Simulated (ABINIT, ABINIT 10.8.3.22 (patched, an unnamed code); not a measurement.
**GaN (F-43m): G0W0 on several meshes in ABINIT**

How does the mesh move the gap of GaN (F-43m)?

Main program and level: ABINIT 10.8.3.22 (patched build); LDA and many-body steps on it, plane waves.

### Step 1. Starting point

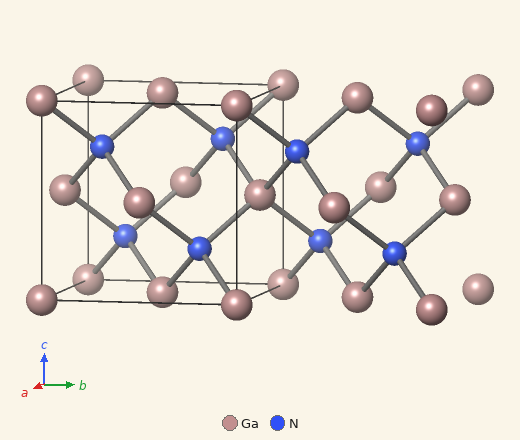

Start, viewed slightly off an axis; gallium pink, nitrogen blue. 1×2×1 cells are drawn. This picture shows the conventional cell, with its axes. Bonds to atoms that aren't drawn are left out. Some periodic images of atoms are drawn too.

The cell and positions are those that the Materials Project relaxed with its own functionals (PBE, PBE+U or r2SCAN), kept fixed. This is not the form that GaN usually takes at ambient conditions.

### Step 2. Empty states on the mesh, 4×4×4 mesh, 83 bands

This step: ABINIT 10.8.3.22 (patched build); DFT, LDA, plane waves, norm-conserving pseudopotentials.

The sums over transitions need many empty states on a uniform mesh; this step solves for them.

File run.abi:

```
acell 3*1.0 Angstrom
rprim 
  0.000000000000 2.253500607500 2.253500607500
  2.253500607500 0.000000000000 2.253500607500
  2.253500607500 2.253500607500 0.000000000000
ntypat 2
znucl 31 7
natom 2
typat 1 2
xred 
  0.000000000000 0.000000000000 0.000000000000
  0.750000000000 0.750000000000 0.750000000000
pp_dirpath "pseudos"
pseudos "Ga.upf, N.upf"
ecut 36
ngkpt 4 4 4
nshiftk 1
shiftk 0 0 0
kptopt 1
chksymbreak 0
iscf -2
irdden 1
istwfk *1
nband 83
nbdbuf 6
tolwfr 1e-09
nstep 60
prtvol 0
indata_prefix "in"
outdata_prefix "out"
tmpdata_prefix "tmp"
```

Run with:

```console
> abinit run.abi > log
```

Numbers of over 12 decimals in the logs are rounded to 6 here.

Output:

```text
.Version 10.8.3.22 of ABINIT. v10.8.2 released Aug 2026.

 Symmetries : space group F-4 3 m (#216); Bravais cF (face-center cubic)
[... echo of the input left out ...]
== DATASET  1 ==================================================================
-   mpi_nproc: 1, omp_nthreads: -1 (-1 if OMP is not activated)

--- !DatasetInfo
iteration_state: {dtset: 1, }
dimensions: {natom: 2, nkpt: 8, mband: 83, nsppol: 1, nspinor: 1, nspden: 1, mpw: 1639, }
cutoff_energies: {ecut:  36.0, pawecutdg:  -1.0, }
[...]
3.77969    3.77969    3.77969    4.04998    4.04998    4.18182    4.18182    4.18182
   4.19077    4.48912    4.48912    4.48912    4.61384    4.61384    4.61384    4.75585
   4.75595    4.76690    4.82029
 prteigrs : prtvol=0 or 1, do not print more k-points.

== END DATASET(S) ==============================================================
================================================================================

 -outvars: echo values of variables after computation  --------
            nband          83
             nkpt           8
          spgroup         216
 [... the other variables as echoed above ...]

 Calculation completed.
```

It took 26 s on 1 MPI rank of Arm Neoverse V1, shared host; peak memory 0.07 GiB.

This step gave:

* gap: 1.770 eV
* k of the valence top: 0, 0, 0
* k of the conduction bottom: 0, 0, 0
* least direct gap: 1.770 eV
* k points computed: 8
* lowest point of the top converged band, above the valence top: 107.4101 eV

On this mesh the gap is 1.770 eV.

The density comes from a self-consistent run that is not shown.

### Step 3. Screening, 4×4×4 mesh, 36 bands, screening to 141.5 eV

The RPA dielectric matrix is built and inverted for each q.

This step: RPA screening on LDA, plane waves, norm-conserving pseudopotentials.

Edit run.abi of step 2 so:

```diff
@@ -20,10 +20,11 @@
 chksymbreak 0
-iscf -2
-irdden 1
 istwfk *1
-nband 83
-nbdbuf 6
-tolwfr 1e-09
-nstep 60
-prtvol 0
+occopt 1
+irdwfk 1
+optdriver 3
+nband 36
+ecuteps 5.2
+inclvkb 2
+awtr 1
+symchi 1
 indata_prefix "in"
```

Run with:

```console
> abinit run.abi > log
```

Output:

```text
.Version 10.8.3.22 of ABINIT. v10.8.2 released Aug 2026.

 Symmetries : space group F-4 3 m (#216); Bravais cF (face-center cubic)
[... echo of the input left out ...]
== DATASET  1 ==================================================================
-   mpi_nproc: 1, omp_nthreads: -1 (-1 if OMP is not activated)

--- !DatasetInfo
iteration_state: {dtset: 1, }
dimensions: {natom: 2, nkpt: 8, mband: 36, nsppol: 1, nspinor: 1, nspden: 1, mpw: 1639, }
cutoff_energies: {ecut:  36.0, pawecutdg:  -1.0, }
electrons: {nelect:   1.80000000E+01, charge:   0.00000000E+00, occopt:   1.00000000E+00, tsmear:   1.00000000E-02, }

 SCREENING: Calculation of the susceptibility and dielectric matrices

 Based on a program developped by R.W. Godby, V. Olevano, G. Onida, and L. Reining.
 Incorporated in ABINIT by V. Olevano, G.-M. Rignanese, and M. Torrent.
.Using double precision arithmetic ; gwpc =  8

[... cell and pseudopotentials left out ...]
--------------------------------------------------------------------------------

 ==== K-mesh for the wavefunctions ====
 Number of points in the irreducible wedge :     8
[... list of points left out ...]
 Together with 24 symmetry operations and time-reversal symmetry
 yields    64 points in the full Brillouin Zone.

 ==== Q-mesh for the screening function ====
 Number of points in the irreducible wedge :     8
[... list of points left out ...]
 Together with 24 symmetry operations and time-reversal symmetry
 yields    64 points in the full Brillouin Zone.

 setmesh: FFT mesh size selected  =    24x   24x   24
          total number of points  =        13824

 vcoul_init : cutoff-mode = AUXILIARY_FUNCTION
 q-points for optical limit:   1
     1)      0.000010    0.000020    0.000030

- screening: taking advantage of time-reversal symmetry
- Maximum band index for partially occupied states nbvw = 9
- Remaining bands to be divided among processors   nbcw = 27
- Number of bands treated by each node ~27

 Number of electrons calculated from density =   18.0000; Expected =   18.0000
 average of density, n =  0.116539
 r_s =    1.2700
 omega_plasma =   32.9300 [eV]

 calculating chi0 at frequencies [eV] :
  1    0.000000E+00    0.000000E+00
  2    0.000000E+00    3.293002E+01

--------------------------------------------------------------------------------
  q-point number  1        q = ( 0.000000, 0.000000, 0.000000) [r.l.u.]
--------------------------------------------------------------------------------
[... chi0 elements left out ...]
 For q-point:  0.000010 0.000020 0.000030
  dielectric constant =   9.3277
  dielectric constant without local fields =   9.9624

  Average fulfillment of the sum rule on Im[epsilon] for q-point    1 :     37.25  [%]
[... wings left out ...]
  q-point number  2        q = ( 0.250000, 0.000000, 0.000000) [r.l.u.]
--------------------------------------------------------------------------------
[... chi0 elements left out ...]
  Average fulfillment of the sum rule on Im[epsilon] for q-point    2 :     56.22  [%]

 [... 6 further q-points ...]
```

The job ended after 11 s (1 MPI rank; peak memory 0.13 GiB).

Numbers from this step:

* ε∞ with local fields, on this mesh, along the program's q direction: 9.328
* the same without local fields: 9.962
* plasma frequency: 32.93 eV
* plane waves in the screening matrix: 89

Local fields lower ε∞ by 6 %. On a Γ-centred mesh this coarse the value itself is usually too large, while a short band sum pulls it down.

### Step 4. 4×4×4

The self-energy is evaluated for the states that the input lists, and the levels follow from it, in one-shot runs by the linearised quasiparticle equation.

This step: G0W0 on LDA, plane waves, norm-conserving pseudopotentials.

Edit run.abi of step 3 so:

```diff
@@ -23,8 +23,15 @@
 irdwfk 1
-optdriver 3
+optdriver 4
 nband 36
+gwcalctyp 0
+ecutsigx 36
+symsigma 1
+nkptgw 1
+kptgw 
+  0.0000000000 0.0000000000 0.0000000000
+bdgw 
+  7 13
 ecuteps 5.2
-inclvkb 2
-awtr 1
-symchi 1
+irdscr 1
+ppmodel 1
 indata_prefix "in"
```

Run with:

```console
> abinit run.abi > log
```

Output:

```text
.Version 10.8.3.22 of ABINIT. v10.8.2 released Aug 2026.

 Symmetries : space group F-4 3 m (#216); Bravais cF (face-center cubic)
[... echo of the input left out ...]
== DATASET  1 ==================================================================
-   mpi_nproc: 1, omp_nthreads: -1 (-1 if OMP is not activated)

--- !DatasetInfo
iteration_state: {dtset: 1, }
dimensions: {natom: 2, nkpt: 8, mband: 36, nsppol: 1, nspinor: 1, nspden: 1, mpw: 1639, }
cutoff_energies: {ecut:  36.0, pawecutdg:  -1.0, }
electrons: {nelect:   1.80000000E+01, charge:   0.00000000E+00, occopt:   1.00000000E+00, tsmear:   1.00000000E-02, }

 SIGMA: Calculation of the GW corrections

 Based on a program developped by R.W. Godby, V. Olevano, G. Onida, and L. Reining.
 Incorporated in ABINIT by V. Olevano, G.-M. Rignanese, and M. Torrent.
.Using double precision arithmetic ; gwpc =  8

[... cell and pseudopotentials left out ...]
--------------------------------------------------------------------------------

 ==== K-mesh for the wavefunctions ====
 Number of points in the irreducible wedge :     8
[... list of points left out ...]
 Together with 24 symmetry operations and time-reversal symmetry
 yields    64 points in the full Brillouin Zone.

 ==== Q-mesh for screening function ====
 Number of points in the irreducible wedge :     8
[... list of points left out ...]
 Together with 24 symmetry operations and time-reversal symmetry
 yields    64 points in the full Brillouin Zone.

 vcoul_init : cutoff-mode = AUXILIARY_FUNCTION
 q-points for optical limit:   1
     1)      0.000010    0.000020    0.000030
 setmesh: FFT mesh size selected  =    36x   36x   36
          total number of points  =        46656

 Number of electrons calculated from density =   18.0000; Expected =   18.0000
 average of density, n =  0.116539
 r_s =    1.2700
 omega_plasma =   32.9300 [eV]

 === KS Band Gaps ===
  >>>> For spin  1
   Minimum direct gap =   1.7696 [eV], located at k-point      :   0.0000  0.0000  0.0000
   Fundamental gap    =   1.7696 [eV], Top of valence bands at :   0.0000  0.0000  0.0000
                                       Bottom of conduction at :   0.0000  0.0000  0.0000
 SIGMA fundamental parameters:
 PLASMON POLE MODEL  1
 number of plane-waves for SigmaX                 1639
 number of plane-waves for SigmaC and W             89
 number of plane-waves for wavefunctions          1639
 number of bands                                    36
 number of independent spin polarizations            1
 number of spinorial components                      1
 number of k-points in IBZ                           8
 number of q-points in IBZ                           8
 number of symmetry operations                      24
 number of k-points in BZ                           64
 number of q-points in BZ                           64
 number of frequencies for dSigma/dE                 9
 frequency step for dSigma/dE [eV]                0.25
 number of omega for Sigma on real axis              0
 max omega for Sigma on real axis  [eV]           0.00
 zcut for avoiding poles [eV]                     0.10

 EPSILON^-1 parameters (SCR file):
 dimension of the eps^-1 matrix on file             89
 dimension of the eps^-1 matrix used                89
 number of plane-waves for wavefunctions          1639
 number of bands                                    36
 number of q-points in IBZ                           8
 number of frequencies                               2
 number of real frequencies                          1
 number of imag frequencies                          1

 matrix elements of self-energy operator (all in [eV])

 Perturbative Calculation

--- !SelfEnergy_ee
iteration_state: {dtset: 1, }
kpoint     : [   0.000,    0.000,    0.000, ]
spin       : 1
KS_gap     :    1.770
QP_gap     :    2.246
Delta_QP_KS:    0.477
data: !SigmaeeData |
     Band     E0 <VxcDFT>   SigX SigC(E0)      Z dSigC/dE  Sig(E)    E-E0       E
        7   4.956 -18.201 -21.323   3.518   0.791  -0.265 -17.887   0.314   5.270
        8   4.956 -18.201 -21.323   3.518   0.791  -0.265 -17.887   0.314   5.270
        9   4.956 -18.201 -21.323   3.518   0.791  -0.265 -17.887   0.314   5.270
       10   6.725 -14.263  -9.748  -3.543   0.814  -0.228 -13.472   0.790   7.516
       11  15.112 -12.737  -7.225  -4.495   0.829  -0.207 -11.895   0.842  15.954
       12  15.112 -12.737  -7.225  -4.495   0.829  -0.207 -11.895   0.842  15.954
       13  15.112 -12.737  -7.225  -4.495   0.829  -0.207 -11.895   0.842  15.954

== END DATASET(S) ==============================================================
================================================================================

 -outvars: echo values of variables after computation  --------
           etotal      0.0000000000E+00
            nband          36
             nkpt           8
          spgroup         216
 [... the other variables as echoed above ...]

 Calculation completed.
```

Elapsed: 3.3 s, on 1 MPI rank; peak memory 0.14 GiB.

This step gave:

```yaml
g0w0_gap_on_the_points_computed: 2.246 eV
starting_gap_on_the_mesh: 1.770 eV
k_of_the_valence_top: 0, 0, 0
k_of_the_conduction_bottom: 0, 0, 0
z_at_the_valence_top: 0.791
z_at_the_conduction_bottom: 0.814
least_direct_g0w0_gap_on_the_computed_points: 2.246 eV
```

The gap on the mesh goes from 1.77 eV to 2.25 eV, a correction of +0.48 eV.

### Step 5. Empty states on the mesh, 6×6×6 mesh, 40 bands

This step: DFT, LDA, plane waves, norm-conserving pseudopotentials.

Edit run.abi of step 4 so:

```diff
@@ -15,3 +15,3 @@
 ecut 36
-ngkpt 4 4 4
+ngkpt 6 6 6
 nshiftk 1
@@ -20,18 +20,10 @@
 chksymbreak 0
+iscf -2
+irdden 1
 istwfk *1
-occopt 1
-irdwfk 1
-optdriver 4
-nband 36
-gwcalctyp 0
-ecutsigx 36
-symsigma 1
-nkptgw 1
-kptgw 
-  0.0000000000 0.0000000000 0.0000000000
-bdgw 
-  7 13
-ecuteps 5.2
-irdscr 1
-ppmodel 1
+nband 40
+nbdbuf 4
+tolwfr 1e-09
+nstep 60
+prtvol 0
 indata_prefix "in"
```

Run with:

```console
> abinit run.abi > log
```

Output:

```text
.Version 10.8.3.22 of ABINIT. v10.8.2 released Aug 2026.

 Symmetries : space group F-4 3 m (#216); Bravais cF (face-center cubic)
[... echo of the input left out ...]
== DATASET  1 ==================================================================
-   mpi_nproc: 1, omp_nthreads: -1 (-1 if OMP is not activated)

--- !DatasetInfo
iteration_state: {dtset: 1, }
dimensions: {natom: 2, nkpt: 16, mband: 40, nsppol: 1, nspinor: 1, nspden: 1, mpw: 1639, }
cutoff_energies: {ecut:  36.0, pawecutdg:  -1.0, }
[...]
1.86336    1.86336    1.89097    1.89097    1.89097    1.93033    1.93033    2.16424
   2.33038    2.33038    2.33038    2.54509    2.58107    2.58107    2.58107    2.63453
 prteigrs : prtvol=0 or 1, do not print more k-points.

== END DATASET(S) ==============================================================
================================================================================

 -outvars: echo values of variables after computation  --------
            nband          40
             nkpt          16
          spgroup         216
 [... the other variables as echoed above ...]

 Calculation completed.
```

It took 20 s on 1 MPI rank; peak memory 0.07 GiB.

This step gave:

* gap: 1.770 eV
* k of the valence top: 0, 0, 0
* k of the conduction bottom: 0, 0, 0
* least direct gap: 1.770 eV
* k points computed: 16
* lowest point of the top converged band, above the valence top: 53.9033 eV

On this mesh the gap is 1.770 eV.

### Step 6. Screening, 6×6×6 mesh, 36 bands, screening to 141.5 eV

This step: RPA screening on LDA, plane waves, norm-conserving pseudopotentials.

Edit run.abi of step 5 so:

```diff
@@ -20,10 +20,11 @@
 chksymbreak 0
-iscf -2
-irdden 1
 istwfk *1
-nband 40
-nbdbuf 4
-tolwfr 1e-09
-nstep 60
-prtvol 0
+occopt 1
+irdwfk 1
+optdriver 3
+nband 36
+ecuteps 5.2
+inclvkb 2
+awtr 1
+symchi 1
 indata_prefix "in"
```

Run with:

```console
> abinit run.abi > log
```

Output:

```text
.Version 10.8.3.22 of ABINIT. v10.8.2 released Aug 2026.

 Symmetries : space group F-4 3 m (#216); Bravais cF (face-center cubic)
[... echo of the input left out ...]
== DATASET  1 ==================================================================
-   mpi_nproc: 1, omp_nthreads: -1 (-1 if OMP is not activated)

--- !DatasetInfo
iteration_state: {dtset: 1, }
dimensions: {natom: 2, nkpt: 16, mband: 36, nsppol: 1, nspinor: 1, nspden: 1, mpw: 1639, }
cutoff_energies: {ecut:  36.0, pawecutdg:  -1.0, }
electrons: {nelect:   1.80000000E+01, charge:   0.00000000E+00, occopt:   1.00000000E+00, tsmear:   1.00000000E-02, }

 SCREENING: Calculation of the susceptibility and dielectric matrices

 Based on a program developped by R.W. Godby, V. Olevano, G. Onida, and L. Reining.
 Incorporated in ABINIT by V. Olevano, G.-M. Rignanese, and M. Torrent.
.Using double precision arithmetic ; gwpc =  8

[... cell and pseudopotentials left out ...]
--------------------------------------------------------------------------------

 ==== K-mesh for the wavefunctions ====
 Number of points in the irreducible wedge :    16
[... list of points left out ...]
 Together with 24 symmetry operations and time-reversal symmetry
 yields   216 points in the full Brillouin Zone.

 ==== Q-mesh for the screening function ====
 Number of points in the irreducible wedge :    16
[... list of points left out ...]
 Together with 24 symmetry operations and time-reversal symmetry
 yields   216 points in the full Brillouin Zone.

 setmesh: FFT mesh size selected  =    24x   24x   24
          total number of points  =        13824

 vcoul_init : cutoff-mode = AUXILIARY_FUNCTION
 q-points for optical limit:   1
     1)      0.000010    0.000020    0.000030

- screening: taking advantage of time-reversal symmetry
- Maximum band index for partially occupied states nbvw = 9
- Remaining bands to be divided among processors   nbcw = 27
- Number of bands treated by each node ~27

 Number of electrons calculated from density =   18.0000; Expected =   18.0000
 average of density, n =  0.116539
 r_s =    1.2700
 omega_plasma =   32.9300 [eV]

 calculating chi0 at frequencies [eV] :
  1    0.000000E+00    0.000000E+00
  2    0.000000E+00    3.293002E+01

--------------------------------------------------------------------------------
  q-point number  1        q = ( 0.000000, 0.000000, 0.000000) [r.l.u.]
--------------------------------------------------------------------------------
[... chi0 elements left out ...]
 For q-point:  0.000010 0.000020 0.000030
  dielectric constant =   6.5834
  dielectric constant without local fields =   7.0366

  Average fulfillment of the sum rule on Im[epsilon] for q-point    1 :     37.41  [%]
[... wings left out ...]
  q-point number  2        q = ( 0.166667, 0.000000, 0.000000) [r.l.u.]
--------------------------------------------------------------------------------
[... chi0 elements left out ...]
  Average fulfillment of the sum rule on Im[epsilon] for q-point    2 :     60.85  [%]

 [... 14 further q-points ...]
```

Run time: 64 s. Hardware: 1 MPI rank; peak memory 0.2 GiB.

Numbers from this step:

```
ε∞ with local fields, on this mesh, along the program's q direction : 6.583
the same without local fields                                       : 7.037
plasma frequency                                                    : 32.93 eV
plane waves in the screening matrix                                 : 89
```

(Continued in part 2 of 2.)

[Paths, hosts, dates, memory and timing lines, banners, echoed tables and standing remarks are left out of the program output.]

[Logs are printed without paths, hosts, clocks, repeated set-up lines and the standing remarks that a program may print on its own settings, such as how far it seeks lower states.]

[Runs of the session that timed out or met a known fault of the program may be left out.]

[Hosts, paths, dates, database ids (printed as entryN), source tags and the programs' standing remarks are cut or masked in the printed files.]

[G0W0 gaps are taken among the corrected bands and points alone; a level outside them can change the order at an edge.]

[Where the unnamed code stands beside ABINIT at settings called matched, ABINIT's density can come from a denser mesh and the files from another edition; pairs whose starting gaps differed by over 0.03 eV were left out, so agreement reads better than it is.]
